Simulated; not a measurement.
## Cu: geometry relaxation (part 1 of 2)

- system: Cu (P6₃/mmc, 4 atoms in the cell)
- method: DFT PBE, scalar-relativistic, plane waves, PAW, no spin polarisation

The structure was made by swapping elements on the sites of another compound; it need not be a known phase. It belongs to a series of runs on one base structure; here: Ag -> Cu on all its sites, cell and atoms relaxed.

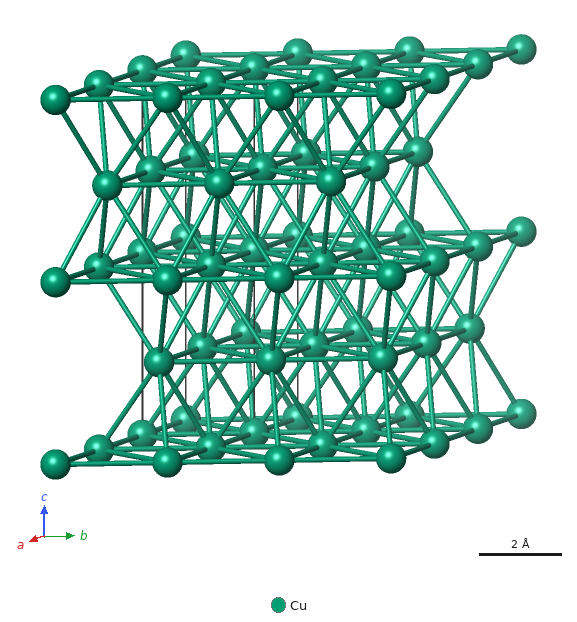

The starting structure (ball-and-stick view of the cell of the calculation, repeated 3 × 3 × 1, seen slightly off an axis).

### Input
```yaml
crystal:
  lattice:
    - [2.7533433425, 0.0, 0.0]
    - [-1.3766716712, 2.38446528, 0.0]
    - [0.0, 0.0, 8.9917457056]
  atoms:
    - { symbol: Cu, position: [0.0, 0.0, 0.0] }
    - { symbol: Cu, position: [0.0, 0.0, 0.5] }
    - { symbol: Cu, position: [0.3333333333, 0.6666666667, 0.25] }
    - { symbol: Cu, position: [0.6666666667, 0.3333333333, 0.75] }
basis:
  ecutwfc: 420
kpoints:
  mp_grid: { grid: [12, 12, 2] }
hamiltonian:
  xc: pbe
scf:
  occupations: { method: gaussian, width: 0.1 }
output:
  forces: true
  stress: true
  eigenvalues: true
relax:
  adjacent_minimum: "off"
  f_tol: 0.05
  max_steps: 60
  cell: { stress_tol: 0.5 }
```

Command:
```bash
dft run input.yaml --threads 1 --pin off --max-ram 2560MiB --backend cpu --events-out ev --progress --plain --runs-dir out
```

### Log
```
Engine: dft, aarch64-unknown-linux-gnu
Pseudopotentials: kind: paw
Pseudopotential: Cu, paw, valence charge 19, recommended cutoff 420 eV (normal), Cu.paw
Functional definition: PBE
  parameter kappa = 0.804
  parameter beta = 0.06672455060314922
  exchange = pbe_x(kappa = kappa, mu = beta*pi^2/3)
  correlation = pbe_c(beta = beta)
Crystal: 4 atoms, lattice volume = 59.033 Å³
Basis set: ecut = 420 eV, 1153 PW (Γ), exchange–correlation on 40×40×128 points (8 copies of the dense FFT grid, shifted against one another)
Bands: 46, of which v1, the nominal top of the filled ones, is band 38 counted from 1 (37 counted from 0)
Symmetry: 24 space group operations
Space group: P63/mmc (ITA 194), of the structure as read, at distance tolerance 3.9e-5 Å
k-points: 38 of 288
Non-local potential: Cu, projectors of the file, l = 0: 3, l = 1: 2, l = 2: 3, l = 3: 1
PAW form: soft (Blöchl's): semilocal exchange-correlation on the pseudo side does not see the compensation charge
PAW one-centre angular grid: Cu, 590 points (default); XC on 64 Gauss nodes
Initial density: superposition of atomic densities (neutral atoms: chi_scale 0, normalization atom), corrected by the library's trained network
Initial wavefunctions: pseudopotential atomic-orbital guess
Functional: x = pbe(κ = 0.804, μ = 0.2195149727645171), c = pbe(β = 0.06672455060314922)
SCF iter   1: F=—  HF=-26499.923611 eV  |F-HF|=—  |Δ(HF+E_count)|=         —  Δρ=2.08e-3  dr2=1.80e-3  ethr=1.77e-3  ⟨swp⟩=5.3  Hψ=5544  notcnv=0  defer=40
preconditioner: auto → Kerker (q_TF=auto, 2.846 Å⁻¹)  [metal: Δε(μ)=0.059 eV  Ē_g=9.106 eV  σ=0.100 eV  W_gap=0.32  n_scr=26 (ndim 8)  ℏωp=32.1 eV  f_vac=0.000  D(μ)=2.71/eV (n_scr^D=26)]
SCF iter   2: F=—  HF=-26499.923467 eV  |F-HF|=—  |Δ(HF+E_count)|=   1.45e-4  Δρ=6.65e-4  dr2=2.60e-4  ethr=2.36e-6  ⟨swp⟩=2.1  Hψ=2986  notcnv=0  defer=44
SCF iter   3: F=—  HF=-26499.923458 eV  |F-HF|=—  |Δ(HF+E_count)|=   8.34e-6  Δρ=4.35e-4  dr2=1.36e-4  ethr=3.42e-7  ⟨swp⟩=1.9  Hψ=2502  notcnv=0  defer=44
SCF iter   4: F=—  HF=-26499.923449 eV  |F-HF|=—  |Δ(HF+E_count)|=   9.71e-6  Δρ=8.78e-5  dr2=1.10e-5  ethr=1.79e-7  ⟨swp⟩=1.7  Hψ=1830  notcnv=0  defer=44
SCF iter   5: F=—  HF=-26499.923457 eV  |F-HF|=—  |Δ(HF+E_count)|=   8.19e-6  Δρ=7.25e-5  dr2=2.05e-6  ethr=1.44e-8  ⟨swp⟩=2.2  Hψ=2316  notcnv=0  defer=44
SCF iter   6: F=—  HF=-26499.923456 eV  |F-HF|=—  |Δ(HF+E_count)|=   5.37e-7  Δρ=3.20e-5  dr2=5.47e-7  ethr=2.70e-9  ⟨swp⟩=2.0  Hψ=2712  notcnv=0  defer=44
SCF iter   7: F=-26499.923456 eV  HF=-26499.923456 eV  |F-HF|=1.43e-8  |Δ(HF+E_count)|=   4.64e-8  Δρ=7.81e-6  dr2=4.74e-8  ethr=1.32e-10  ⟨swp⟩=6.9  Hψ=7801  notcnv=0
SCF 1 converged in 7 iterations: F = -26499.923456 eV  dr2 = 4.74e-8
  greatest PAW one-centre occupation: 1.000 electrons in one spin orbital (limit 2), on the Cu atom at site 3 (counted from 0), in its partial waves of l = 0
relax step   1: F+E_penalty+E_count = -26499.92345611 eV  Δ(F+E_penalty+E_count) = +0.000e0 eV  max|allowed force component| = 3.180e-18 eV/Å  Δτ_max = 0.0000 Å  P = -17.130 GPa  Ω = 59.033 Å³  (7 SCF iters, dr2 threshold 1.00e-7 eV, accepted)
Crystal: 4 atoms, lattice volume = 51.135 Å³
Basis set: ecut = 420 eV, 1019 PW (Γ), exchange–correlation on 40×40×128 points (8 copies of the dense FFT grid, shifted against one another)
Initial density: handed on by an earlier stage of this run
Initial wavefunctions: those handed on with the density
iter 1 solved again at ethr=1.21e-3 eV; its pass at ethr=3.10e-3 eV (dr2=9.18e-1 eV) is discarded
SCF iter   1: F=—  HF=-26500.768324 eV  |F-HF|=—  |Δ(HF+E_count)|=         —  Δρ=5.31e-2  dr2=9.19e-1  ethr=1.21e-3  ⟨swp⟩=1.4  Hψ=7756  notcnv=0
preconditioner: auto → Kerker (q_TF=auto, 2.915 Å⁻¹)  [metal: Δε(μ)=0.013 eV  Ē_g=9.919 eV  σ=0.100 eV  W_gap=0.07  n_scr=24 (ndim 8)  ℏωp=34.4 eV  f_vac=0.000  D(μ)=3.56/eV (n_scr^D=50)]
SCF iter   2: F=—  HF=-26500.611116 eV  |F-HF|=—  |Δ(HF+E_count)|=   1.57e-1  Δρ=1.20e-2  dr2=6.60e-2  ethr=1.21e-3  ⟨swp⟩=2.0  Hψ=2673  notcnv=0
SCF iter   3: F=—  HF=-26500.587823 eV  |F-HF|=—  |Δ(HF+E_count)|=   2.33e-2  Δρ=7.64e-3  dr2=2.68e-2  ethr=8.68e-5  ⟨swp⟩=1.9  Hψ=2107  notcnv=0
SCF iter   4: F=—  HF=-26500.583223 eV  |F-HF|=—  |Δ(HF+E_count)|=   4.60e-3  Δρ=1.58e-3  dr2=6.73e-4  ethr=3.52e-5  ⟨swp⟩=2.0  Hψ=2132  notcnv=0  defer=1
SCF iter   5: F=—  HF=-26500.584395 eV  |F-HF|=—  |Δ(HF+E_count)|=   1.17e-3  Δρ=3.13e-4  dr2=3.93e-5  ethr=8.85e-7  ⟨swp⟩=2.0  Hψ=3132  notcnv=0  defer=1
SCF iter   6: F=—  HF=-26500.584405 eV  |F-HF|=—  |Δ(HF+E_count)|=   9.60e-6  Δρ=1.48e-4  dr2=7.39e-6  ethr=5.17e-8  ⟨swp⟩=2.2  Hψ=3059  notcnv=0  defer=1
SCF iter   7: F=—  HF=-26500.584404 eV  |F-HF|=—  |Δ(HF+E_count)|=   4.49e-7  Δρ=8.36e-5  dr2=2.28e-6  ethr=9.73e-9  ⟨swp⟩=2.0  Hψ=2462  notcnv=0  defer=1
SCF iter   8: F=-26500.584404 eV  HF=-26500.584404 eV  |F-HF|=8.18e-8  |Δ(HF+E_count)|=   3.61e-7  Δρ=1.97e-5  dr2=1.44e-7  ethr=5.26e-10  ⟨swp⟩=5.2  Hψ=6997  notcnv=0
SCF 2 converged in 8 iterations: F = -26500.584404 eV  dr2 = 1.44e-7
relax step   2: F+E_penalty+E_count = -26500.58440391 eV  Δ(F+E_penalty+E_count) = -6.609e-1 eV  max|allowed force component| = 1.590e-17 eV/Å  Δτ_max = 0.0000 Å  P = -7.819 GPa  Ω = 51.135 Å³  energy of the carried Pulay correction = +4.149e-3 eV  (8 SCF iters, dr2 threshold 4.00e-7 eV, accepted)
Crystal: 4 atoms, lattice volume = 45.976 Å³
Basis set: ecut = 420 eV, 909 PW (Γ), exchange–correlation on 40×40×128 points (8 copies of the dense FFT grid, shifted against one another)
iter 1 solved again at ethr=6.10e-4 eV; its pass at ethr=3.10e-3 eV (dr2=4.64e-1 eV) is discarded
SCF iter   1: F=—  HF=-26500.738831 eV  |F-HF|=—  |Δ(HF+E_count)|=         —  Δρ=4.00e-2  dr2=4.65e-1  ethr=6.10e-4  ⟨swp⟩=1.2  Hψ=7419  notcnv=0
preconditioner: auto → Kerker (q_TF=auto, 2.967 Å⁻¹)  [metal: Δε(μ)=0.033 eV  Ē_g=10.872 eV  σ=0.100 eV  W_gap=0.18  n_scr=24 (ndim 8)  ℏωp=36.3 eV  f_vac=0.000  D(μ)=3.02/eV (n_scr^D=38)]
SCF iter   2: F=—  HF=-26500.653973 eV  |F-HF|=—  |Δ(HF+E_count)|=   8.49e-2  Δρ=9.20e-3  dr2=3.36e-2  ethr=6.10e-4  ⟨swp⟩=2.0  Hψ=2680  notcnv=0
SCF iter   3: F=—  HF=-26500.640274 eV  |F-HF|=—  |Δ(HF+E_count)|=   1.37e-2  Δρ=6.09e-3  dr2=1.45e-2  ethr=4.42e-5  ⟨swp⟩=2.7  Hψ=2826  notcnv=0
SCF iter   4: F=—  HF=-26500.637986 eV  |F-HF|=—  |Δ(HF+E_count)|=   2.29e-3  Δρ=1.37e-3  dr2=3.62e-4  ethr=1.91e-5  ⟨swp⟩=2.1  Hψ=2292  notcnv=0
SCF iter   5: F=—  HF=-26500.638786 eV  |F-HF|=—  |Δ(HF+E_count)|=   8.00e-4  Δρ=2.66e-4  dr2=2.59e-5  ethr=4.77e-7  ⟨swp⟩=2.0  Hψ=3153  notcnv=0
SCF iter   6: F=—  HF=-26500.638792 eV  |F-HF|=—  |Δ(HF+E_count)|=   5.49e-6  Δρ=1.50e-4  dr2=6.54e-6  ethr=3.41e-8  ⟨swp⟩=2.2  Hψ=2379  notcnv=0
SCF iter   7: F=—  HF=-26500.638791 eV  |F-HF|=—  |Δ(HF+E_count)|=   1.13e-6  Δρ=5.16e-5  dr2=8.31e-7  ethr=8.61e-9  ⟨swp⟩=2.0  Hψ=2475  notcnv=0
SCF iter   8: F=-26500.638790 eV  HF=-26500.638790 eV  |F-HF|=1.42e-8  |Δ(HF+E_count)|=   9.52e-8  Δρ=1.20e-5  dr2=5.09e-8  ethr=5.26e-10  ⟨swp⟩=6.4  Hψ=6859  notcnv=0
SCF 3 converged in 8 iterations: F = -26500.638790 eV  dr2 = 5.09e-8
relax step   3: F+E_penalty+E_count = -26500.63879042 eV  Δ(F+E_penalty+E_count) = -5.439e-2 eV  max|allowed force component| = 2.747e-17 eV/Å  Δτ_max = 0.0000 Å  P = +6.187 GPa  Ω = 45.976 Å³  energy of the carried Pulay correction = +7.197e-3 eV  (8 SCF iters, dr2 threshold 4.00e-7 eV, accepted)
Crystal: 4 atoms, lattice volume = 48.120 Å³
Basis set: ecut = 420 eV, 957 PW (Γ), exchange–correlation on 40×40×128 points (8 copies of the dense FFT grid, shifted against one another)
iter 1 solved again at ethr=1.30e-4 eV; its pass at ethr=3.10e-3 eV (dr2=9.88e-2 eV) is discarded
SCF iter   1: F=—  HF=-26500.692897 eV  |F-HF|=—  |Δ(HF+E_count)|=         —  Δρ=1.79e-2  dr2=9.91e-2  ethr=1.30e-4  ⟨swp⟩=1.6  Hψ=7195  notcnv=0
preconditioner: auto → Kerker (q_TF=auto, 2.944 Å⁻¹)  [metal: Δε(μ)=0.046 eV  Ē_g=10.712 eV  σ=0.100 eV  W_gap=0.25  n_scr=24 (ndim 8)  ℏωp=35.5 eV  f_vac=0.000  D(μ)=3.31/eV (n_scr^D=38)]
SCF iter   2: F=—  HF=-26500.674860 eV  |F-HF|=—  |Δ(HF+E_count)|=   1.80e-2  Δρ=3.94e-3  dr2=6.71e-3  ethr=1.30e-4  ⟨swp⟩=2.0  Hψ=2693  notcnv=0
SCF iter   3: F=—  HF=-26500.672014 eV  |F-HF|=—  |Δ(HF+E_count)|=   2.85e-3  Δρ=2.66e-3  dr2=3.05e-3  ethr=8.83e-6  ⟨swp⟩=2.3  Hψ=2551  notcnv=0
SCF iter   4: F=—  HF=-26500.671561 eV  |F-HF|=—  |Δ(HF+E_count)|=   4.54e-4  Δρ=6.41e-4  dr2=8.29e-5  ethr=4.01e-6  ⟨swp⟩=2.0  Hψ=2294  notcnv=0
SCF iter   5: F=—  HF=-26500.671724 eV  |F-HF|=—  |Δ(HF+E_count)|=   1.63e-4  Δρ=1.35e-4  dr2=6.75e-6  ethr=1.09e-7  ⟨swp⟩=2.0  Hψ=3197  notcnv=0
SCF iter   6: F=—  HF=-26500.671725 eV  |F-HF|=—  |Δ(HF+E_count)|=   6.96e-7  Δρ=8.18e-5  dr2=2.08e-6  ethr=8.88e-9  ⟨swp⟩=2.3  Hψ=2675  notcnv=0
SCF iter   7: F=-26500.671724 eV  HF=-26500.671724 eV  |F-HF|=1.11e-7  |Δ(HF+E_count)|=   3.54e-7  Δρ=2.25e-5  dr2=1.48e-7  ethr=5.26e-10  ⟨swp⟩=2.9  Hψ=6239  notcnv=0
SCF 4 converged in 7 iterations: F = -26500.671724 eV  dr2 = 1.48e-7
relax step   4: F+E_penalty+E_count = -26500.67172425 eV  Δ(F+E_penalty+E_count) = -3.293e-2 eV  max|allowed force component| = 1.272e-17 eV/Å  Δτ_max = 0.0000 Å  P = -0.759 GPa  Ω = 48.120 Å³  energy of the carried Pulay correction = +5.894e-3 eV  (7 SCF iters, dr2 threshold 4.00e-7 eV, accepted)
Crystal: 4 atoms, lattice volume = 47.855 Å³
iter 1 solved again at ethr=1.70e-6 eV; its pass at ethr=3.10e-3 eV (dr2=1.30e-3 eV) is discarded
SCF iter   1: F=—  HF=-26500.672854 eV  |F-HF|=—  |Δ(HF+E_count)|=         —  Δρ=2.13e-3  dr2=1.38e-3  ethr=1.70e-6  ⟨swp⟩=2.3  Hψ=6930  notcnv=0
preconditioner: auto → Kerker (q_TF=auto, 2.947 Å⁻¹)  [metal: Δε(μ)=0.036 eV  Ē_g=10.726 eV  σ=0.100 eV  W_gap=0.20  n_scr=24 (ndim 8)  ℏωp=35.6 eV  f_vac=0.000  D(μ)=3.39/eV (n_scr^D=38)]
SCF iter   2: F=—  HF=-26500.672608 eV  |F-HF|=—  |Δ(HF+E_count)|=   2.46e-4  Δρ=4.86e-4  dr2=9.89e-5  ethr=1.70e-6  ⟨swp⟩=2.4  Hψ=2439  notcnv=0
SCF iter   3: F=—  HF=-26500.672562 eV  |F-HF|=—  |Δ(HF+E_count)|=   4.61e-5  Δρ=3.08e-4  dr2=4.00e-5  ethr=1.30e-7  ⟨swp⟩=2.2  Hψ=2431  notcnv=0
SCF iter   4: F=—  HF=-26500.672556 eV  |F-HF|=—  |Δ(HF+E_count)|=   5.62e-6  Δρ=7.30e-5  dr2=1.10e-6  ethr=5.27e-8  ⟨swp⟩=2.0  Hψ=2291  notcnv=0
iter 5 did not close the SCF: its close was put off for the readings that it lacked (scf_convergence_deferred on its scf_iter line)
SCF iter   5: F=-26500.672559 eV  HF=-26500.672559 eV  |F-HF|=3.13e-9  |Δ(HF+E_count)|=   2.33e-6  Δρ=1.44e-5  dr2=5.73e-8  ethr=1.44e-9  ⟨swp⟩=2.0  Hψ=3197  notcnv=0
SCF iter   6: F=-26500.672559 eV  HF=-26500.672559 eV  |F-HF|=1.37e-8  |Δ(HF+E_count)|=   1.07e-8  Δρ=6.79e-6  dr2=1.49e-8  ethr=7.53e-11  ⟨swp⟩=2.0  Hψ=5528  notcnv=0
SCF 5 converged in 6 iterations: F = -26500.672559 eV  dr2 = 1.49e-8
relax step   5: F+E_penalty+E_count = -26500.67255876 eV  Δ(F+E_penalty+E_count) = -8.345e-4 eV  max|allowed force component| = 2.776e-17 eV/Å  Δτ_max = 0.0000 Å  P = +0.007 GPa  Ω = 47.855 Å³  energy of the carried Pulay correction = +6.052e-3 eV  (6 SCF iters, dr2 threshold 4.00e-7 eV, accepted)
Basis set: ecut = 420 eV, 957 PW (Γ), exchange–correlation on 36×36×120 points (8 copies of the dense FFT grid, shifted against one another)
Initial wavefunctions: pseudopotential atomic-orbital guess (no wavefunctions were taken with the density)
iter 1 solved again at ethr=3.77e-8 eV; its pass at ethr=3.10e-3 eV (dr2=2.86e-5 eV) is discarded
SCF iter   1: F=—  HF=-26500.663397 eV  |F-HF|=—  |Δ(HF+E_count)|=         —  Δρ=5.14e-4  dr2=2.84e-5  ethr=3.77e-8  ⟨swp⟩=3.1  Hψ=10396  notcnv=0
preconditioner: auto → Kerker (q_TF=auto, 2.947 Å⁻¹)  [metal: Δε(μ)=0.036 eV  Ē_g=10.737 eV  σ=0.100 eV  W_gap=0.20  n_scr=24 (ndim 8)  ℏωp=35.6 eV  f_vac=0.000  D(μ)=3.39/eV (n_scr^D=38)]
SCF iter   2: F=—  HF=-26500.663424 eV  |F-HF|=—  |Δ(HF+E_count)|=   2.75e-5  Δρ=5.88e-4  dr2=9.12e-5  ethr=3.74e-8  ⟨swp⟩=2.0  Hψ=3197  notcnv=0
SCF iter   3: F=—  HF=-26500.663431 eV  |F-HF|=—  |Δ(HF+E_count)|=   6.77e-6  Δρ=1.22e-4  dr2=2.25e-6  ethr=3.74e-8  ⟨swp⟩=2.0  Hψ=2423  notcnv=0
SCF iter   4: F=—  HF=-26500.663428 eV  |F-HF|=—  |Δ(HF+E_count)|=   2.70e-6  Δρ=2.01e-5  dr2=8.65e-8  ethr=2.97e-9  ⟨swp⟩=2.0  Hψ=3198  notcnv=0
SCF iter   5: F=—  HF=-26500.663429 eV  |F-HF|=—  |Δ(HF+E_count)|=   5.91e-7  Δρ=4.45e-6  dr2=3.86e-9  ethr=1.14e-10  ⟨swp⟩=2.0  Hψ=3196  notcnv=0
SCF iter   6: F=—  HF=-26500.663429 eV  |F-HF|=—  |Δ(HF+E_count)|=   4.27e-8  Δρ=3.35e-6  dr2=2.98e-9  ethr=5.08e-12  ⟨swp⟩=4.4  Hψ=6310  notcnv=0
SCF iter   7: F=-26500.663429 eV  HF=-26500.663429 eV  |F-HF|=4.00e-11  |Δ(HF+E_count)|=  8.00e-11  Δρ=6.25e-7  dr2=1.31e-10  ethr=3.92e-12  ⟨swp⟩=3.9  Hψ=5484  notcnv=0
SCF 6 converged in 7 iterations: F = -26500.663429 eV  dr2 = 1.31e-10
relax step   6: F+E_penalty+E_count = -26500.66342872 eV  Δ(F+E_penalty+E_count) = +9.130e-3 eV  max|allowed force component| = 2.313e-17 eV/Å  Δτ_max = 0.0000 Å  P = +0.067 GPa  Ω = 47.855 Å³  stress off target by 1.25e-1 GPa  SCF on the basis re-selected at this cell (its energy is not comparable with the rows above)  (7 SCF iters)
```

Cost: the PBE cell relaxation behind this (4 atoms in its input) needed 39 s of wall time on one thread of Arm Neoverse V1, with a peak memory of 0.37 GiB. The host was shared with other jobs. The program was a development build.
